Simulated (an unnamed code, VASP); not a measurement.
## Mg3Sb2 in two plane-wave programs

Wanted: the spread between two codes on one cell, functional and k mesh. The cell is taken from a series of runs on this material, whose earlier steps may have relaxed or scaled it; both programs get it as it stands.

Calculated with the unnamed code; plane waves, with VASP 6.6.1 beside it; single point at PBEsol.

## 1. Starting point

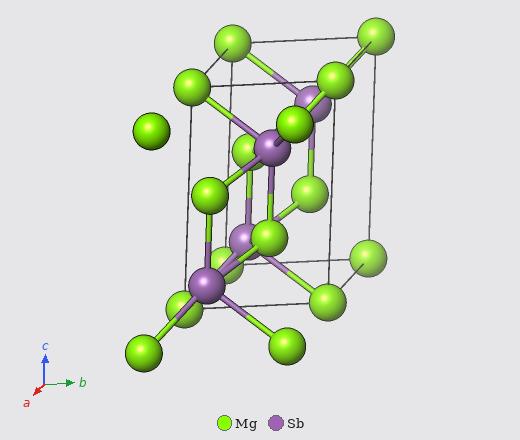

The cell as given, slightly off an axis (magnesium green, antimony purple). 2×1×1 cells are drawn. Bonds to atoms that aren't drawn are left out. Some periodic images of atoms are drawn too.

As a file:

```xyz
5
Lattice="4.5725 0.0000 0.0000 -2.2863 3.9599 0.0000 0.0000 0.0000 7.2448" Properties=species:S:1:pos:R:3 pbc="T T T"
Mg    0.0000    0.0000    0.0000
Mg    0.0000    2.6399    2.6560
Mg    2.2863    1.3200    4.5887
Sb    0.0000    2.6399    5.5920
Sb    2.2863    1.3200    1.6527
```

## 2. VASP: single point, PBEsol

A single point gives forces, pressure and levels at one fixed geometry, so differences don't come from the geometry; what else differs is listed under the comparison.

Lines of VASP's logs that name or quote its potential files are left out.

Contents of INCAR:

```
SYSTEM = Mg3Sb2
PREC = Accurate
ENCUT = 400
EDIFF = 1E-06
NELM = 100
ISMEAR = 0
SIGMA = 0.1
LREAL = .FALSE.
ALGO = Normal
GGA = PS
NBANDS = 14
LORBIT = 11
LWAVE = .FALSE.
LCHARG = .FALSE.
KPAR = 2
ISIF = 2
```

Contents of POSCAR:

```
Mg3Sb2
1.0
    4.5725169298      0.0000000000      0.0000000000
   -2.2862584649      3.9599158204      0.0000000000
    0.0000000000      0.0000000000      7.2447527400
Mg Sb
3 2
Direct
    0.0000000000      0.0000000000      0.0000000000
    0.3333333300      0.6666666700      0.3666155200
    0.6666666700      0.3333333300      0.6333844800
    0.3333333300      0.6666666700      0.7718739700
    0.6666666700      0.3333333300      0.2281260300
```

Contents of KPOINTS:

```
Automatic mesh
0
Gamma
6 6 4
0 0 0
```

The projector-augmented-wave data sets are Mg and Sb (PBE family, release 64).

Started as:

```console
$ mpirun -np 2 vasp_std
```

Numbers of over 12 decimals in the logs are rounded to 6 here.

Output:

```text
[banner, memory and clock lines left out]
running    2 mpi-ranks, on    1 nodes
 distrk:  each k-point on    1 cores,    2 groups
 distr:  one band on    1 cores,    1 groups

 POSCAR found type information on POSCAR MgSb
 POSCAR found :  2 types and       5 ions
|                                                                             |
|               ----> ADVICE to this user running VASP <----                  |
|                                                                             |
|     You enforced a specific xc type in the INCAR file but a different       |
|     [... a line on the potential file left out ...]
|     I HOPE YOU KNOW WHAT YOU ARE DOING!                                     |
|                                                                             |

 LDA part: xc-table for (Slater+PW92), standard interpolation
 POSCAR, INCAR and KPOINTS ok, starting setup
 FFT: planning ... GRIDC
 FFT: planning ... GRID_SOFT
 FFT: planning ... GRID
 WAVECAR not read
 entering main loop
       N       E                     dE             d eps       ncg     rms          rms(c)
DAV:   1     0.362744437609E+02    0.36274E+02   -0.45253E+03   672   0.702E+02
DAV:   2    -0.136995710601E+02   -0.49974E+02   -0.45450E+02   860   0.112E+02
DAV:   3    -0.167492656038E+02   -0.30497E+01   -0.30144E+01   900   0.291E+01
DAV:   4    -0.167896011033E+02   -0.40335E-01   -0.40327E-01   804   0.396E+00
DAV:   5    -0.167902933417E+02   -0.69224E-03   -0.69222E-03   900   0.595E-01    0.430E+00
DAV:   6    -0.162620114479E+02    0.52828E+00   -0.61126E-01   798   0.327E+00    0.258E+00
DAV:   7    -0.161427473062E+02    0.11926E+00   -0.41851E-01   882   0.277E+00    0.102E+00
DAV:   8    -0.161388047794E+02    0.39425E-02   -0.22977E-02   732   0.829E-01    0.781E-02
DAV:   9    -0.161386733117E+02    0.13147E-03   -0.72415E-04   798   0.170E-01    0.453E-02
DAV:  10    -0.161386878090E+02   -0.14497E-04   -0.48228E-05   856   0.412E-02    0.209E-02
DAV:  11    -0.161386935331E+02   -0.57241E-05   -0.18048E-05   732   0.205E-02    0.654E-03
DAV:  12    -0.161386927522E+02    0.78090E-06   -0.45306E-06   786   0.993E-03
   1 F= -.16138693E+02 E0= -.16138513E+02  d E =-.360214E-03
```

OUTCAR, selected parts (step 2):

```text
ion  position               nearest neighbor table
   1  0.000  0.000  0.000-   4 3.11   5 3.11   4 3.11   5 3.11   5 3.11   4 3.11
   2  0.333  0.667  0.367-   5 2.82   5 2.82   5 2.82   4 2.94   3 3.27   3 3.27   3 3.27
   3  0.667  0.333  0.633-   4 2.82   4 2.82   4 2.82   5 2.94   2 3.27   2 3.27   2 3.27
   4  0.333  0.667  0.772-   3 2.82   3 2.82   3 2.82   2 2.94   1 3.11   1 3.11   1 3.11
   5  0.667  0.333  0.228-   2 2.82   2 2.82   2 2.82   3 2.94   1 3.11   1 3.11   1 3.11

  LATTYP: Found a hexagonal cell.
 ALAT       =     4.5725169298
 C/A-ratio  =     1.5844124475

 Subroutine GETGRP returns: Found 12 space group operations
 (whereof 12 operations were pure point group operations)

The static configuration has the point symmetry D_3d.

 Found     24 irreducible k-points:

   k-points           NKPTS =     24   k-points in BZ     NKDIM =     24   number of bands    NBANDS=     14

   dimension x,y,z NGX =    30 NGY =   30 NGZ =   48
   dimension x,y,z NGXF=    60 NGYF=   60 NGZF=   96

   ENCUT  =  400.0 eV  29.40 Ry    5.42 a.u.   7.46  7.46 11.81*2*pi/ulx,y,z

   NELECT =      16.0000    total number of electrons

 k-points in reciprocal lattice and weights: Automatic mesh
   0.00000000  0.00000000  0.00000000       0.007
   0.16666667  0.00000000  0.00000000       0.042
   0.33333333 -0.00000000  0.00000000       0.042
   0.50000000 -0.00000000  0.00000000       0.021
   0.16666667  0.16666667  0.00000000       0.042
   0.33333333  0.16666667  0.00000000       0.083
   0.33333333  0.33333333  0.00000000       0.014
   0.00000000  0.00000000  0.25000000       0.014
   0.16666667  0.00000000  0.25000000       0.042
[...]
0.33333333  0.16666667  0.50000000       0.083
   0.33333333  0.33333333  0.50000000       0.014

 average (electrostatic) potential at core
       1 -38.1496       2 -37.4305       3 -37.4305       4 -87.2696       5 -87.2696

 E-fermi :   4.4608

 k-point     1 :       0.0000    0.0000    0.0000
  band No.  band energies     occupation
    ...
      4       3.2708      2.00000
      5       3.2708      2.00000
      6       3.9730      2.00000
      7       3.9730      2.00000
      8       4.3655      1.82235
      9       5.4171      0.00000
     10       5.5615      0.00000
     11       7.3988      0.00000
     12       7.3988      0.00000
     13       8.2166      0.00000
    ...

 k-point     2 :       0.1667    0.0000    0.0000
  band No.  band energies     occupation
    ...
      4       1.8715      2.00000
      5       2.6632      2.00000
      6       2.8228      2.00000
      7       3.9188      2.00000
      8       4.0898      2.00000
      9       6.0023      0.00000
     10       6.5273      0.00000
     11       7.2626      0.00000
     12       7.7258      0.00000
     13       7.7488      0.00000
    ...

 k-point     3 :       0.3333   -0.0000    0.0000
  band No.  band energies     occupation
    ...
      4       0.4596      2.00000
      5       1.2114      2.00000
      6       2.2734      2.00000
      7       3.1069      2.00000
      8       3.6168      2.00000
      9       5.0698      0.00000
     10       6.4548      0.00000
     11       6.7525      0.00000
     12       7.3769      0.00000
     13       8.5451      0.00000
    ...

  Total       -0.3835211     -0.3835211     -0.5850166      0.0000000      0.0000000      0.0000000
  in kB       -4.6841949     -4.6841949     -7.1451924      0.0000000      0.0000000      0.0000000
  external PRESSURE =      -5.5045274 kB  Pullay stress =       0.0000000 kB

  energy-cutoff  :      400.00
  volume of cell :      131.18
      direct lattice vectors                 reciprocal lattice vectors
     4.572516930  0.000000000  0.000000000     0.218697933  0.126265310  0.000000000
    -2.286258465  3.959915820  0.000000000     0.000000000  0.252530621  0.000000000
     0.000000000  0.000000000  7.244752740     0.000000000  0.000000000  0.138030936

 POSITION                                       TOTAL-FORCE (eV/Angst)
 -----------------------------------------------------------------------------------
      0.00000      0.00000      0.00000        -0.000000      0.000000     -0.000000
     -0.00000      2.63994      2.65604        -0.000000      0.000000      0.009178
      2.28626      1.31997      4.58871        -0.000000     -0.000000     -0.009178
     -0.00000      2.63994      5.59204         0.000000     -0.000000      0.139874
      2.28626      1.31997      1.65272         0.000000      0.000000     -0.139874
 -----------------------------------------------------------------------------------
    total drift:                               -0.000000     -0.000000      0.000000

  FREE ENERGIE OF THE ION-ELECTRON SYSTEM (eV)
  ---------------------------------------------------
  free  energy   TOTEN  =       -16.1386927522 eV

  energy  without entropy=      -16.1383325380  energy(sigma->0) =      -16.13851265

 total charge
# of ion       s       p       d       tot
------------------------------------------
    1        0.149   0.097   0.018   0.264
    2        0.182   0.134   0.023   0.339
    3        0.182   0.134   0.023   0.339
    4        1.122   1.417   0.012   2.551
    5        1.122   1.417   0.012   2.551
--------------------------------------------------
tot          2.758   3.198   0.088   6.045

[... 3 further parts left out ...]
```

The run ends at a pressure of -0.55 GPa, with forces up to 0.14 eV/Å.

## 3. The unnamed code: single point, PBEsol

The unnamed code runs on its default PAW (the set named soft_2) files.

The same cell, functional, mesh and smearing now go to the unnamed code, which takes its cutoff from its data sets.

Contents of input.yaml:

```yaml
crystal:
  lattice:
    - [4.5725169298, 0.0, 0.0]
    - [-2.2862584649, 3.9599158204, 0.0]
    - [0.0, 0.0, 7.24475274]
  atoms:
    - { symbol: Mg, position: [0.0, 0.0, 0.0] }
    - { symbol: Mg, position: [0.33333333, 0.66666667, 0.36661552] }
    - { symbol: Mg, position: [0.66666667, 0.33333333, 0.63338448] }
    - { symbol: Sb, position: [0.33333333, 0.66666667, 0.77187397] }
    - { symbol: Sb, position: [0.66666667, 0.33333333, 0.22812603] }
kpoints:
  mp_grid: { grid: [6, 6, 4] }
hamiltonian:
  xc: pbesol
scf:
  occupations: { method: gaussian, width: 0.1 }
output:
  forces: true
  stress: true
  eigenvalues: true
```

Started as:

```console
$ dft run input.yaml --threads 4 --pin off --max-ram 16384MiB --backend cpu --events-out ev --progress --plain --runs-dir out
```

Output:

```text
Engine: dft, x86_64-unknown-linux-gnu
Pseudopotentials: kind: paw
Pseudopotential: Mg, paw, valence charge 10, recommended cutoff 420 eV (normal), Mg.paw
Pseudopotential: Sb, paw, valence charge 15, recommended cutoff 420 eV (normal), Sb.paw
Functional definition: PBEsol
  exchange = pbesol_x
  correlation = pbesol_c
Crystal: 5 atoms, lattice volume = 131.179 Å³
Basis set: ecut = 420 eV, 2599 PW (Γ), exchange–correlation on 64×64×100 points (8 copies of the dense FFT grid, shifted against one another)
Bands: 36, of which v1, the nominal top of the filled ones, is band 30 counted from 1 (29 counted from 0)
Symmetry: 12 space group operations
Space group: P-3m1 (ITA 164), of the structure as read, at distance tolerance 5.1e-5 Å
k-points: 24 of 144
Non-local potential: Mg, projectors of the file, l = 0: 3, l = 1: 2, l = 2: 1
Non-local potential: Sb, projectors of the file, l = 0: 2, l = 1: 2, l = 2: 2, l = 3: 2
PAW form: soft (Blöchl's): semilocal exchange-correlation on the pseudo side does not see the compensation charge
PAW frozen core: Mg, regenerated for the run's functional, and the local potential with it (the file was generated under x = pbe(κ = 0.804, μ = 0.219515), c = pbe(β = 0.066725))
PAW frozen core: Sb, regenerated for the run's functional, and the local potential with it (the file was generated under x = pbe(κ = 0.804, μ = 0.219515), c = pbe(β = 0.066725))
PAW one-centre angular grid: Mg, 110 points (default); XC on 64 Gauss nodes
PAW one-centre angular grid: Sb, 590 points (default); XC on 64 Gauss nodes
Initial density: superposition of atomic densities (neutral atoms: chi_scale 0, normalization atom), corrected by the library's trained network
Initial wavefunctions: pseudopotential atomic-orbital guess
Functional: x = pbesol(κ = 0.804, μ = 0.123457), c = pbesol(β = 0.046)
SCF iter   1: F=—  HF=-18554.218051 eV  |F-HF|=—  |Δ(HF+E_count)|=         —  Δρ=3.16e-3  dr2=1.35e-2  ethr=1.77e-3  ⟨swp⟩=7.9  Hψ=3896  notcnv=0
preconditioner: auto → Resta (q_TF=auto, 2.395 Å⁻¹)  ε∞=4.3  [insulator: Δε(μ)=0.221 eV  Ē_g=7.148 eV  σ=0.100 eV  W_gap=0.87  n_scr=34 (ndim 8)  ℏωp=13.0 eV  f_vac=0.025  D(μ)=0.08/eV (n_scr^D=0)  ε∞_Penn≈4.3]
SCF iter   2: F=—  HF=-18554.213689 eV  |F-HF|=—  |Δ(HF+E_count)|=   4.36e-3  Δρ=1.71e-3  dr2=4.80e-3  ethr=2.25e-5  ⟨swp⟩=2.2  Hψ=1512  notcnv=0
SCF iter   3: F=—  HF=-18554.213107 eV  |F-HF|=—  |Δ(HF+E_count)|=   5.82e-4  Δρ=3.59e-4  dr2=2.93e-4  ethr=7.99e-6  ⟨swp⟩=2.9  Hψ=1505  notcnv=0
automatic band count: iteration 3 solves 35 bands in place of 36: the levels show a gap, and the empty bands left out lie too high to hold charge; the band table lists the bands solved (type scf.n_extra_bands for more)
SCF iter   4: F=—  HF=-18554.213109 eV  |F-HF|=—  |Δ(HF+E_count)|=   2.20e-6  Δρ=1.45e-4  dr2=5.21e-5  ethr=4.88e-7  ⟨swp⟩=2.0  Hψ=1262  notcnv=0
SCF iter   5: F=—  HF=-18554.213107 eV  |F-HF|=—  |Δ(HF+E_count)|=   2.17e-6  Δρ=3.92e-5  dr2=4.01e-6  ethr=8.69e-8  ⟨swp⟩=2.0  Hψ=1179  notcnv=0
SCF iter   6: F=—  HF=-18554.213109 eV  |F-HF|=—  |Δ(HF+E_count)|=   1.77e-6  Δρ=1.27e-5  dr2=2.89e-7  ethr=6.69e-9  ⟨swp⟩=2.4  Hψ=1303  notcnv=0
SCF iter   7: F=-18554.213109 eV  HF=-18554.213109 eV  |F-HF|=1.15e-9  |Δ(HF+E_count)|=   1.18e-7  Δρ=4.02e-6  dr2=3.13e-8  ethr=1.67e-10  ⟨swp⟩=7.8  Hψ=3635  notcnv=0
SCF 1 converged in 7 iterations: F = -18554.213109 eV  dr2 = 3.13e-8
  greatest PAW one-centre occupation: 1.000 electrons in one spin orbital (limit 2), on the Mg atom at site 2 (counted from 0), in its partial waves of l = 0
SCF converged after 7 iterations
Free energy (F): -18554.213109 eV
Harris-Foulkes:  -18554.213109 eV  (|F-HF|=1.15e-9)
Internal energy: -18554.212835 eV  (E = F + TS)
E sigma→0 (E₀):  -18554.212972 eV
Entropy (-TS):   -0.000274 eV (-0.055 meV/atom)
Fermi energy:    7.324777 eV
--- Per-component energies (eV) ---
  E_band       = -1429.997947
  E_kinetic    = 643.848046
  E_local      = -8315.140537  (includes V_loc(G=0)·N_el)
  E_nonlocal   = 1018.780503
  E_hartree    = 3302.034603
  E_xc         = -361.002592
  E_vxc        = -305.020353  (∫ρ·V_xc dr)
  E_paw        = -9847.138326  (= ΣΔE_a)
  E_vpaw       = -1076.542919  (= ΣTr[D̂ρ^β])
  E_aug_tail   = -0.000009  (compensation charges beyond the density's cutoff)
  E_ewald      = -4996.434823
  E_core_change = 0.840301  (= ΣΔE_core)
  E_smearing   = -0.000274  (= −TS)
  E_closure    = 0.000000  (closes the sum)
  Σ components = -18554.213109   (vs F -18554.213109, Δ=0.00e0)
--- Forces (eV/Å), atoms counted from 1 ---
  atom   1  Mg     0.00000000     0.00000000     0.00000000
  atom   2  Mg     0.00000000     0.00000000     0.00618710
  atom   3  Mg     0.00000000    -0.00000000    -0.00618710
  atom   4  Sb     0.00000000    -0.00000000     0.11798762
  atom   5  Sb    -0.00000000     0.00000000    -0.11798762
  max |Σ_I F_I| component: 1.85e-17 eV/Å
--- Stress (GPa, compression-positive) ---
       -0.589855       0.000000       0.000000
        0.000000      -0.589855       0.000000
       -0.000000       0.000000      -0.830547
  P = ⅓ Tr σ = -0.6701 GPa (-6.701 kbar)
--- Band table (eV; the first three rows and the last of 24) ---
  k-point 0: bands = [... 26 lower, 6.1296, 6.8274, 6.8274, 7.2163, 8.2594, 8.4186, 10.2720, 10.2720, ... 1 higher]
  k-point 1: bands = [... 26 lower, 6.2242, 6.2242, 6.7229, 6.7229, 8.5836, 9.0845, 10.0587, 10.0587, ... 1 higher]
  k-point 2: bands = [... 26 lower, 6.4354, 6.4354, 6.4997, 6.4997, 8.9507, 9.0603, 9.9493, 9.9493, ... 1 higher]
  k-point 23: bands = [... 26 lower, 3.2460, 3.8734, 6.2300, 6.2300, 8.9956, 8.9956, 9.7387, 9.7423, ... 1 higher]
```

It took 2.4 s on 4 threads of Intel Xeon Platinum 8488C (Sapphire Rapids), shared host; peak memory 0.52 GiB.

Reading the cycles: dr2 is the Hartree energy of the density residual (eV), the measure of convergence; HF is the Harris–Foulkes estimate of the energy, which meets the free energy F at convergence.

The run ends at a pressure of -0.67 GPa, with forces up to 0.12 eV/Å.

## 4. Side by side

Known differences besides the PAW data sets themselves: the data sets hold 60 valence electrons in the unnamed code (default PAW (the set named soft_2) files) and 16 in VASP; the cutoff is 420 eV in the unnamed code and 400 eV in VASP; the unnamed code makes its cores anew for this functional, VASP keeps those of its PBE data sets; VASP leaves aspherical gradient terms in its spheres out (LASPH is not set), the unnamed code keeps them. Total energies have different zeros and are not compared.

The two programs side by side:

```
              quantity  unnamed  VASP  difference
        pressure (GPa)   -0.67  -0.55       -0.12
gap on the k mesh (eV)   0.246  0.220      +0.026
```

Forces (eV/Å; atoms numbered as in POSCAR):

```
atom       unnamed x, y, z          VASP x, y, z
 Mg1   0.000, 0.000, 0.000   0.000, 0.000, 0.000
 Mg2   0.000, 0.000, 0.006   0.000, 0.000, 0.009
 Mg3  0.000, 0.000, -0.006  0.000, 0.000, -0.009
 Sb4   0.000, 0.000, 0.118   0.000, 0.000, 0.140
 Sb5  0.000, 0.000, -0.118  0.000, 0.000, -0.140
```

The forces differ by 8.1 meV/Å r.m.s., which is 15.8 % of the r.m.s. force of 0.05 eV/Å (both taken over all components).

## 5. What came out

```
r.m.s. force difference (single point, PBEsol) : 8.1 meV/Å
```

**Reading.** The r.m.s. force difference is 8.1 meV/Å (single point, PBEsol), within the 12 meV/Å picked in this series as the mark of a large difference. Differences of this kind measure data sets and numerical settings, not the functional's error against experiment.

[Lines on the potential files, build, host, timing and source positions are cut from VASP's logs without a mark.]

[Logs are printed without paths, hosts, clocks, repeated set-up lines and the standing remarks that a program may print on its own settings, such as how far it seeks lower states.]

[Hosts, paths, dates, database ids (printed as entryN), source tags and the programs' standing remarks are cut or masked in the printed files.]
